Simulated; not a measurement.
## Lattice dynamics of BaIrO3 (Pm-3m)

Aim: the vibrations of BaIrO3 (Pm-3m), their spectra, and whether the structure is stable.

Program: an electronic-structure code. Level of theory: DFT PBEsol, scalar-relativistic, plane waves, PAW; PAW set soft_1. Results are calculated unless marked as measured.

## 1. The structure

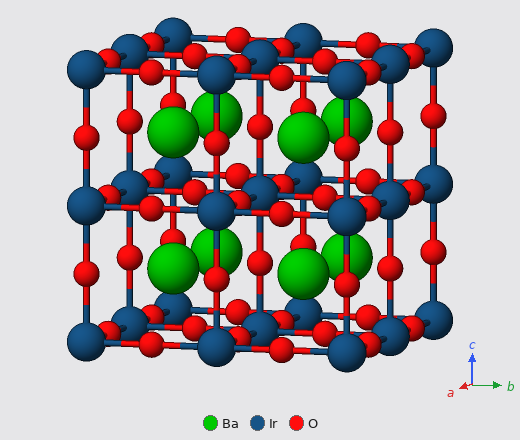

The starting structure, seen slightly off an axis (barium green, iridium blue, oxygen red). 2×2×2 cells are drawn. Some periodic images of atoms are drawn too.

Coordinates:

```cif
data_structure
_symmetry_space_group_name_H-M 'Pm-3m'
_symmetry_Int_Tables_number 221
_cell_length_a 4.1009
_cell_length_b 4.1009
_cell_length_c 4.1009
_cell_angle_alpha 90.000
_cell_angle_beta 90.000
_cell_angle_gamma 90.000
_cell_volume 68.97
loop_
_atom_site_label
_atom_site_type_symbol
_atom_site_symmetry_multiplicity
_atom_site_Wyckoff_symbol
_atom_site_fract_x
_atom_site_fract_y
_atom_site_fract_z
_atom_site_occupancy
Ba1 Ba 1 b 0.50000 0.50000 0.50000 1
Ir1 Ir 1 a 0.00000 0.00000 0.00000 1
O1 O 3 d 0.50000 0.00000 0.00000 1
```

## 2. Rough relaxation

The start is far from rest, so a relaxation with loose tolerances brings it close first.

input.yaml reads:

```yaml
crystal:
  lattice:
    - [4.1009, 0.0, 0.0]
    - [0.0, 4.1009, 0.0]
    - [0.0, 0.0, 4.1009]
  atoms:
    - { symbol: Ba, position: [0.5, 0.5, 0.5] }
    - { symbol: Ir, position: [0.0, 0.0, 0.0] }
    - { symbol: O, position: [0.5, 0.0, 0.0] }
    - { symbol: O, position: [0.0, 0.5, 0.0] }
    - { symbol: O, position: [0.0, 0.0, 0.5] }
kpoints:
  mp_grid: { grid: [6, 6, 6] }
hamiltonian:
  xc: pbesol
  pseudopotentials: { kind: paw, paw: { folder: soft_1 }, xc_functional: pbe }
scf:
  occupations: { method: gaussian, width: 0.1 }
output:
  forces: true
  stress: true
  eigenvalues: true
relax:
  adjacent_minimum: "off"
  f_tol: 0.05
  max_steps: 80
  cell: { stress_tol: 0.5 }
```

Run with:

```
> dft run input.yaml --threads 4 --pin off --max-ram 10240MiB --backend cpu --events-out ev --progress --plain --runs-dir out
```

Numbers of over 12 decimals in the logs are rounded to 6 here.

Output:

```text
The last accepted step is kept in <dir> (removed where the run ends without a failure and the disk answers)
Engine: dft, x86_64-unknown-linux-gnu
Pseudopotentials: kind: paw
Pseudopotential: Ba, paw, valence charge 10, recommended cutoff 420 eV (normal), soft_1/Ba.paw
Pseudopotential: Ir, paw, valence charge 17, recommended cutoff 420 eV (normal), soft_1/Ir.paw
[...]
F+E_penalty+E_count = -19346.04431201 eV   max|allowed force component| = 2.156e-30 eV/Å   (the final SCF, on the basis selected at the relaxed cell)
  cell:  # Å, volume = 64.1050 Å³
    - [4.002187, 0, 0.0]
    - [0, 4.002187, 0]
    - [0.0, 0, 4.002187]
  atoms:
    - { symbol: Ba, position: [0.5, 0.5, 0.5] }
    - { symbol: Ir, position: [0, 0, 0] }
    - { symbol: O, position: [0.5, 0, 0] }
    - { symbol: O, position: [0, 0.5, 0] }
    - { symbol: O, position: [0, 0, 0.5] }
[key lines of the parts left out:]
SCF converged after 6 iterations
Free energy (F): -19346.044312 eV
Fermi energy:    13.947275 eV
P = ⅓ Tr σ = -0.2279 GPa (-2.279 kbar)
```

Run time: 2.4 s. Hardware: 4 threads of Intel Xeon Platinum 8559C (Emerald Rapids), shared host; peak memory 0.47 GiB; 8 s of CPU time.

This run has no spin polarisation although its electron count is odd.

Step by step:

```csv
step,energy less that of the first step (eV),largest force component (eV/Å),pressure (GPa),volume (Å³)
1,0.0000,0.0000,-11.44,68.97
2,-0.1932,0.0000,3.24,63.07
3,-0.2000,0.0000,-0.54,64.28
4,-0.2007,0.0000,-0.02,64.11
5*,-0.1919,0.0000,-0.23,64.11
```

Relaxation steps marked * repeat the geometry before them on a plane-wave basis chosen anew for their cell, so energy and pressure can jump there.

Forces are held to the 48 operations that the run works with; a distortion that breaks them can't arise in this run.

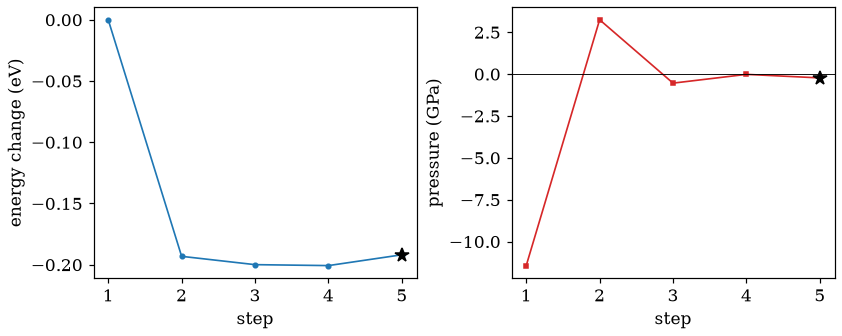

Energy and pressure along the relaxation. Stars mark steps on a basis chosen anew.

```csv
"conventional cell, symmetrised",before,after,change
a (Å),4.101,4.002,-2.4 %
b (Å),4.101,4.002,-2.4 %
c (Å),4.101,4.002,-2.4 %
volume (Å³/atom),13.79,12.82,-7.0 %
```

The relaxed structure:

```cif
data_structure
_symmetry_space_group_name_H-M 'P 1'
_symmetry_Int_Tables_number 1
_cell_length_a 4.0022
_cell_length_b 4.0022
_cell_length_c 4.0022
_cell_angle_alpha 90.000
_cell_angle_beta 90.000
_cell_angle_gamma 90.000
_cell_volume 64.11
loop_
_atom_site_label
_atom_site_type_symbol
_atom_site_fract_x
_atom_site_fract_y
_atom_site_fract_z
_atom_site_occupancy
Ba1 Ba 0.50000 0.50000 0.50000 1
Ir2 Ir 0.00000 0.00000 0.00000 1
O3 O 0.50000 0.00000 0.00000 1
O4 O 0.00000 0.50000 0.00000 1
O5 O 0.00000 0.00000 0.50000 1
```

This step gave:

```yaml
pressure: -0.2279 GPa
volume_per_atom: 12.82 Å³
gap_on_the_k_mesh: 0 eV
```

In this step the volume went from 13.79 to 12.82 Å³/atom.

## 3. Bringing the structure to rest

Harmonic phonons are second derivatives at a point where the forces vanish, and they are wanted at zero stress, so atoms and cell are relaxed first.

input.yaml, as its differences from that of step 2:

```diff
@@ -2,5 +2,5 @@
   lattice:
-    - [4.1009, 0.0, 0.0]
-    - [0.0, 4.1009, 0.0]
-    - [0.0, 0.0, 4.1009]
+    - [4.0021869754, 0.0, 0.0]
+    - [0.0, 4.0021869754, 0.0]
+    - [0.0, 0.0, 4.0021869754]
   atoms:
@@ -12,3 +12,3 @@
 kpoints:
-  mp_grid: { grid: [6, 6, 6] }
+  mp_grid: { grid: [10, 10, 10] }
 hamiltonian:
@@ -22,6 +22,10 @@
   eigenvalues: true
+  write_density: true
+  write_potential: true
+  elf: true
+  volumetric_format: npy
 relax:
   adjacent_minimum: "off"
-  f_tol: 0.05
+  f_tol: 0.005
   max_steps: 80
-  cell: { stress_tol: 0.5 }
+  cell: { stress_tol: 0.05 }
```

Output:

```text
[...]
Crystal: 5 atoms, lattice volume = 64.105 Å³
Basis set: ecut = 420 eV, 1237 PW (Γ), exchange–correlation on 54×54×54 points (8 copies of the dense FFT grid, shifted against one another)
Bands: 28, of which v1, the nominal top of the filled ones, is band 23 counted from 1 (22 counted from 0)
Symmetry: 48 space group operations
[...]
k-points: 56 of 1000
[...]
SCF iter   1: F=—  HF=-19347.712020 eV  |F-HF|=—  |Δ(HF+E_count)|=         —  Δρ=8.90e-2  dr2=5.47e0  ethr=3.10e-3  ⟨swp⟩=9.0  Hψ=8313  notcnv=0
[...]
SCF iter   9: F=-19346.025106 eV  HF=-19346.025106 eV  |F-HF|=4.99e-9  |Δ(HF+E_count)|=   3.75e-8  Δρ=6.77e-6  dr2=2.12e-8  ethr=2.22e-10  ⟨swp⟩=14.9  Hψ=11658  notcnv=0
SCF 1 converged in 9 iterations: F = -19346.025106 eV  dr2 = 2.12e-8
[...]
relax step   1: F+E_penalty+E_count = -19346.02510587 eV  Δ(F+E_penalty+E_count) = +0.000e0 eV  max|allowed force component| = 2.272e-29 eV/Å  Δτ_max = 0.0000 Å  P = -0.061 GPa  Ω = 64.105 Å³  (9 SCF iters, dr2 threshold 1.00e-7 eV, accepted)
Crystal: 5 atoms, lattice volume = 64.081 Å³
[...]
SCF iter   6: F=-19346.025177 eV  HF=-19346.025177 eV  |F-HF|=3.64e-12  |Δ(HF+E_count)|=  9.46e-11  Δρ=1.33e-7  dr2=1.08e-11  ethr=1.35e-12  ⟨swp⟩=4.3  Hψ=7773  notcnv=0
SCF 2 converged in 6 iterations: F = -19346.025177 eV  dr2 = 1.08e-11
relax step   2: F+E_penalty+E_count = -19346.02517685 eV  Δ(F+E_penalty+E_count) = -7.098e-5 eV  max|allowed force component| = 1.425e-29 eV/Å  Δτ_max = 0.0000 Å  P = +0.007 GPa  Ω = 64.081 Å³  energy of the carried Pulay correction = +6.684e-5 eV  (6 SCF iters, accepted)
[...]
SCF iter   6: F=-19346.025115 eV  HF=-19346.025115 eV  |F-HF|=3.27e-11  |Δ(HF+E_count)|=    0.00e0  Δρ=3.18e-7  dr2=4.44e-11  ethr=1.00e-12  ⟨swp⟩=5.8  Hψ=6833  notcnv=0
SCF 3 converged in 6 iterations: F = -19346.025115 eV  dr2 = 4.44e-11
relax step   3: F+E_penalty+E_count = -19346.02511524 eV  Δ(F+E_penalty+E_count) = +6.161e-5 eV  max|allowed force component| = 7.458e-30 eV/Å  Δτ_max = 0.0000 Å  P = +0.006 GPa  Ω = 64.081 Å³  stress off target by 5.55e-3 GPa  SCF on the basis re-selected at this cell (its energy is not comparable with the rows above)  (6 SCF iters)
[...]
SCF converged after 6 iterations
Free energy (F): -19346.025115 eV
[...]
Internal energy: -19346.003615 eV  (E = F + TS)
E sigma→0 (E₀):  -19346.014365 eV
Entropy (-TS):   -0.021500 eV (-4.300 meV/atom)
Fermi energy:    13.931411 eV
[...]
--- Stress (GPa, compression-positive) ---
        0.005549      -0.000000      -0.000000
       -0.000000       0.005549       0.000000
       -0.000000       0.000000       0.005549
  P = ⅓ Tr σ = 0.0055 GPa (0.055 kbar)
--- Band table (eV; the first three rows and the last of 56) ---
  k-point 0: bands = [... 19 lower, 10.7187, 11.5061, 11.5061, 11.5061, 13.5347, 13.5347, 17.1969, 17.1969, ... 1 higher]
  k-point 1: bands = [... 19 lower, 11.1117, 11.1581, 11.7382, 11.7382, 13.5355, 14.1249, 17.3775, 17.3879, ... 1 higher]
  k-point 2: bands = [... 19 lower, 11.0770, 11.0770, 12.4214, 12.4214, 13.5375, 15.0545, 17.8541, 17.9129, ... 1 higher]
  k-point 55: bands = [... 19 lower, 11.8729, 14.6830, 14.6830, 14.6830, 18.6602, 18.6602, 18.6602, 19.7009, ... 1 higher]
--- Relaxed structure (2 steps of the walk, 2 accepted, 1 SCFs on fresh bases) ---
[...]
cell:  # Å, volume = 64.0808 Å³
    - [4.001683, 0, 0]
    - [0, 4.001683, 0]
    - [0, 0, 4.001683]
  atoms:
    - { symbol: Ba, position: [0.500000, 0.500000, 0.500000] }
    - { symbol: Ir, position: [0, 0, 0] }
    - { symbol: O, position: [0.500000, 0, 0] }
    - { symbol: O, position: [0, 0.500000, 0] }
    - { symbol: O, position: [0, 0, 0.500000] }
```

It took 3.4 s on 4 threads; peak memory 0.52 GiB.

Little changed from the start: no atom moved by 0.005 Å and no cell edge by 0.1 %.

This step gave:

- pressure: 0.005549 GPa

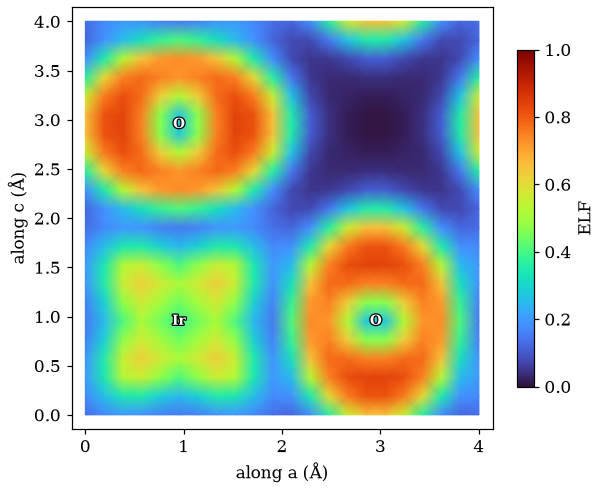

ELF in the ac plane at fractional y = 0.000, with atoms of Ir and O within 0.2 Å of it. It is the smooth field of the valence electrons, not physical close to the nuclei. The map starts off the cell's origin, so that atoms lie inside it.

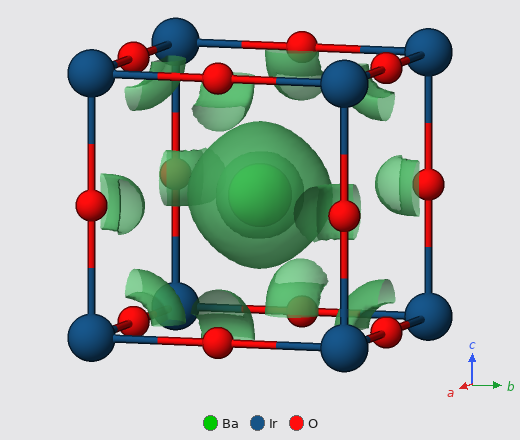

Surface of ELF = 0.79.

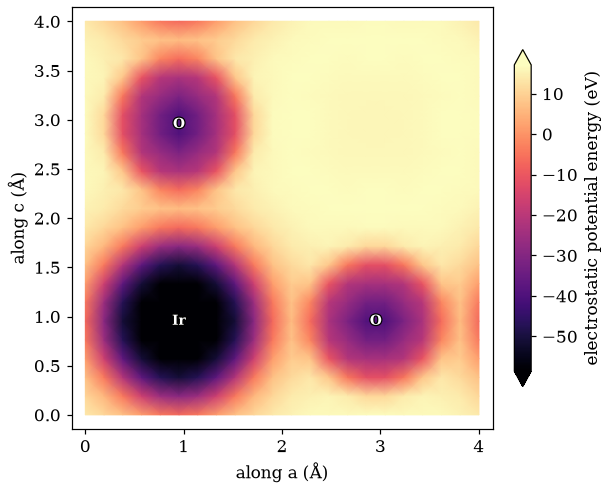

Electrostatic potential energy in the ac plane at fractional y = 0.000, with atoms of Ir and O within 0.2 Å of it. With pseudopotentials it is smooth inside the atoms' cores, unlike the true potential. The map starts off the cell's origin, so that atoms lie inside it.

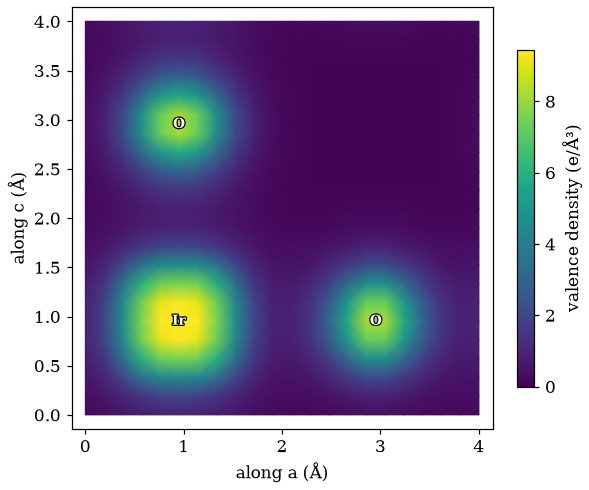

Valence density in the ac plane at fractional y = 0.000, with atoms of Ir and O within 0.2 Å of it. It is the smooth field of the valence electrons, not physical close to the nuclei. The map starts off the cell's origin, so that atoms lie inside it.

In this step the volume went from 12.82 to 12.82 Å³/atom.

## 4. Relaxing to small forces for the phonons

Phonons need a cell at rest on their own settings, so the relaxation is repeated with tight tolerances on forces and stress, using the mesh and the filling of the phonon run that follows.

input.yaml reads:

```yaml
crystal:
  lattice:
    - [4.0016831165, 0.0, 0.0]
    - [0.0, 4.0016831165, 0.0]
    - [0.0, 0.0, 4.0016831165]
  atoms:
    - { symbol: Ba, position: [0.5, 0.5, 0.5] }
    - { symbol: Ir, position: [0.0, 0.0, 0.0] }
    - { symbol: O, position: [0.5, 0.0, 0.0] }
    - { symbol: O, position: [0.0, 0.5, 0.0] }
    - { symbol: O, position: [0.0, 0.0, 0.5] }
kpoints:
  mp_grid: { grid: [12, 12, 12] }
hamiltonian:
  xc: pbesol
  pseudopotentials: { kind: paw, paw: { folder: soft_1 }, xc_functional: pbe }
scf:
  occupations: { method: methfessel_paxton, width: 0.2 }
output:
  forces: true
  stress: true
  eigenvalues: true
relax:
  adjacent_minimum: "off"
  f_tol: 0.001
  max_steps: 60
  cell: { stress_tol: 0.01 }
```

Output:

```text
[...]
Crystal: 5 atoms, lattice volume = 64.081 Å³
Basis set: ecut = 420 eV, 1237 PW (Γ), exchange–correlation on 54×54×54 points (8 copies of the dense FFT grid, shifted against one another)
Bands: 28, of which v1, the nominal top of the filled ones, is band 23 counted from 1 (22 counted from 0)
Symmetry: 48 space group operations
[...]
k-points: 84 of 1728
[...]
--- Relaxed structure (3 steps of the walk, 3 accepted, 1 SCFs on fresh bases) ---
[...]
cell:  # Å, volume = 64.0494 Å³
    - [4.001030, 0, 0]
    - [0, 4.001030, 0]
    - [0, 0, 4.001030]
  atoms:
    - { symbol: Ba, position: [0.500000, 0.500000, 0.500000] }
    - { symbol: Ir, position: [0, 0, 0] }
    - { symbol: O, position: [0.500000, 0, 0] }
    - { symbol: O, position: [0, 0.500000, 0] }
    - { symbol: O, position: [0, 0, 0.500000] }
[key lines of the parts left out:]
SCF converged after 7 iterations
Free energy (F): -19346.014631 eV
Fermi energy:    13.943072 eV
P = ⅓ Tr σ = -0.0024 GPa (-0.024 kbar)
```

Run time: 5.4 s. Hardware: 4 threads; peak memory 0.54 GiB; 20 s of CPU time.

Little changed from the start: no atom moved by 0.005 Å and no cell edge by 0.1 %.

Numbers from this step:

```
pressure        : -0.002420 GPa
volume per atom : 12.81 Å³
```

The forces vanish by symmetry and the pressure is -0.002 GPa, within the tolerances set. The cell now holds 12.81 Å³/atom.

## 5. Zone-centre response

The zone centre comes first: it holds the modes that light can see, as far as symmetry allows. No field response is asked, since the mesh shows no gap.

input.yaml, the sections that differ from step 4:

```yaml
crystal:
  lattice:
    - [4.0010295742, 0.0, 0.0]
    - [0.0, 4.0010295742, 0.0]
    - [0.0, 0.0, 4.0010295742]
  atoms:
    - { symbol: Ba, position: [0.5, 0.5, 0.5] }
    - { symbol: Ir, position: [0.0, 0.0, 0.0] }
    - { symbol: O, position: [0.5, 0.0, 0.0] }
    - { symbol: O, position: [0.0, 0.5, 0.0] }
    - { symbol: O, position: [0.0, 0.0, 0.5] }
output:
  eigenvalues: true
phonons:
  method: dfpt
# kpoints, hamiltonian, scf: as in step 4
# relax: removed
```

Output:

```text
zone centre: on kpoints.mp_grid the ground state, and the responses unless they are solved on pairs of k-points, stand on 343 of the mesh's 1728 k-points, reduced under 8 symmetry operations, with k and −k counted as one. Each operation leaves every solved displacement unchanged or reverses it
[...]
Crystal: 5 atoms, lattice volume = 64.049 Å³
Basis set: ecut = 420 eV, 1237 PW (Γ), exchange–correlation on 54×54×54 points (8 copies of the dense FFT grid, shifted against one another)
Bands: 28, of which v1, the nominal top of the filled ones, is band 23 counted from 1 (22 counted from 0)
Symmetry: 48 space group operations
k-points: 343 of 1728 (irreducible under 8 space group operations)
[...]
SCF iter   1: F=—  HF=-19347.700833 eV  |F-HF|=—  |Δ(HF+E_count)|=         —  Δρ=8.90e-2  dr2=5.47e0  ethr=3.10e-3  ⟨swp⟩=8.0  Hψ=48239  notcnv=0
[...]
SCF iter  11: F=-19346.014631 eV  HF=-19346.014631 eV  |F-HF|=3.64e-12  |Δ(HF+E_count)|=  4.73e-11  S|Δr|=    0.00e0  Δρ=5.87e-8  dr2=1.48e-12  ethr=1.00e-12  ⟨swp⟩=10.9  Hψ=52634  notcnv=0
SCF 1 converged in 11 iterations: F = -19346.014631 eV  dr2 = 1.48e-12
[...]
DFPT response loops at Γ: preconditioner auto → Kerker (q_TF=auto, 2.572 Å⁻¹) (partly filled bands, converged f_vac=0.000); β = 1.00, the filter's whole step (`scf.mixing.beta` (0.50) is not read by the response loops under this deck's `scf.mixing.preconditioner`; to damp them name `kerker` or `kerker_dos`, under which they read `scf.mixing.beta`, and type it under 1.00, their step now; both keys bind the ground state too); Broyden in place of MSR1
SCF converged after 11 iterations
[...]
Free energy (F): -19346.014631 eV
[...]
Internal energy: -19346.017117 eV  (E = F + TS)
E sigma→0 (E₀):  -19346.015252 eV
Entropy (-TS):   0.002487 eV (0.497 meV/atom)
Fermi energy:    13.943073 eV
[...]
--- Band table (eV; the first three rows and the last of 343) ---
  k-point 0: bands = [... 19 lower, 10.7260, 11.5143, 11.5143, 11.5143, 13.5435, 13.5435, 17.2059, 17.2059, ... 1 higher]
  k-point 1: bands = [... 19 lower, 11.0884, 11.2509, 11.6644, 11.6644, 13.5441, 13.9821, 17.3326, 17.3396, ... 1 higher]
  k-point 2: bands = [... 19 lower, 11.1187, 11.1187, 12.1853, 12.1853, 13.5455, 14.7701, 17.6802, 17.7163, ... 1 higher]
  k-point 342: bands = [... 19 lower, 11.8811, 14.6927, 14.6927, 14.6927, 18.6705, 18.6705, 18.6705, 19.7131, ... 1 higher]
--- Phonons (Γ-DFPT): 4 representative perturbations + reference, on 343 of 1728 k-points (Σ response iterations 12) ---
  k mesh reduced under 8 symmetry operations, with k and −k counted as one. Each operation leaves every solved displacement unchanged or reverses it
  ASR residual: 2.724e-5 → 0.000e0 eV/Å²; symmetrization residual: 4.710e-6 eV/Å²
  ASR residual per site (eV/Å²): 8.78e-6 4.39e-6 2.72e-5 2.72e-5 2.72e-5
  Γ frequencies (cm⁻¹): 0.00 0.00 0.00 48.08 48.08 48.08 78.77 78.77 78.77 125.80 125.80 125.80 559.28 559.28 559.28
  non-analytic LO–TO correction: not included (Born effective charges unavailable; polar crystals: no LO–TO splitting at Γ)
```

It took 43 s on 4 threads; peak memory 2.2 GiB.

Reading the cycles: dr2 is the Hartree energy of the density residual (eV), the measure of convergence; HF is the Harris–Foulkes estimate of the energy, which meets the free energy F at convergence.

This run has no spin polarisation, although Ir can carry a moment.

Numbers from this step:

- sum-rule residual before enforcement: 2.72e-5 eV/Å²
- point group: m-3m
- highest optical mode at the zone centre (no LO-TO term): 559.3 cm⁻¹
- lowest optical zone-centre mode: 48.08 cm⁻¹

Patterns of degenerate modes are one choice out of their space. Modes at Γ, with each element's share of the kinetic energy:

```csv
mode,frequency (cm⁻¹),symmetry,Ba %,Ir %,O %
1,0.0,acoustic,36,51,13
2,0.0,acoustic,36,51,13
3,0.0,acoustic,36,51,13
4,48.1,T2u,0,0,100
5,48.1,T2u,0,0,100
6,48.1,T2u,0,0,100
7,78.8,T1u,7,29,64
8,78.8,T1u,7,29,64
9,78.8,T1u,7,29,64
10,125.8,T1u,57,15,29
11,125.8,T1u,57,15,29
12,125.8,T1u,57,15,29
13,559.3,T1u,0,5,95
14,559.3,T1u,0,5,95
15,559.3,T1u,0,5,95
```

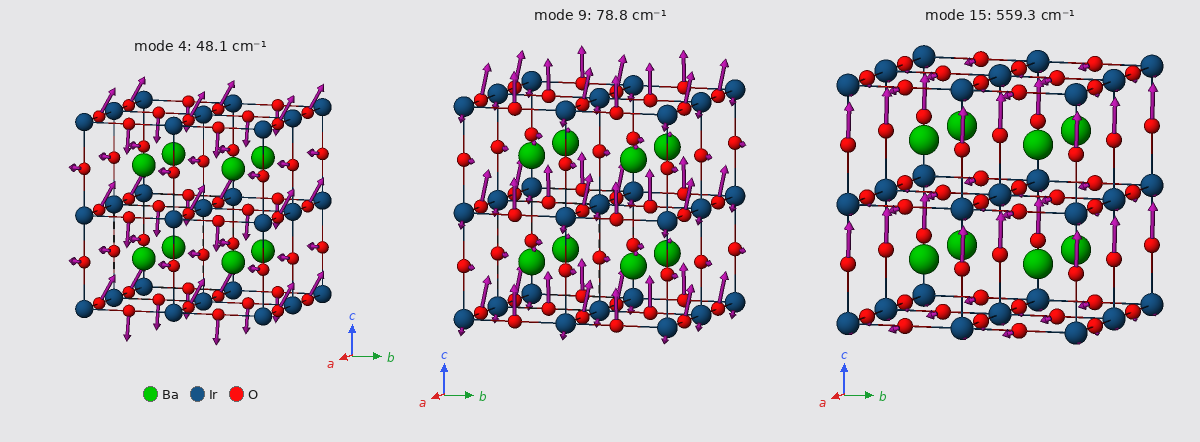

Displacement patterns of modes 4, 9 and 15 at Γ; arrows are exaggerated. 2×2×2 cells are drawn. Some periodic images of atoms are drawn too.

Before it was imposed, the acoustic sum rule was missed by 2.7e-5 eV/Å². Small misses are needed for a sound result but don't prove that mesh and cutoff are converged. The lowest optical mode is real, 48.1 cm⁻¹.

(Continued in part 2 of 2.)

[Logs are printed without paths, hosts, clocks, repeated set-up lines and the standing remarks that a program may print on its own settings, such as how far it seeks lower states.]

[Hosts, paths, dates, database ids (printed as entryN), source tags and the programs' standing remarks are cut or masked in the printed files.]
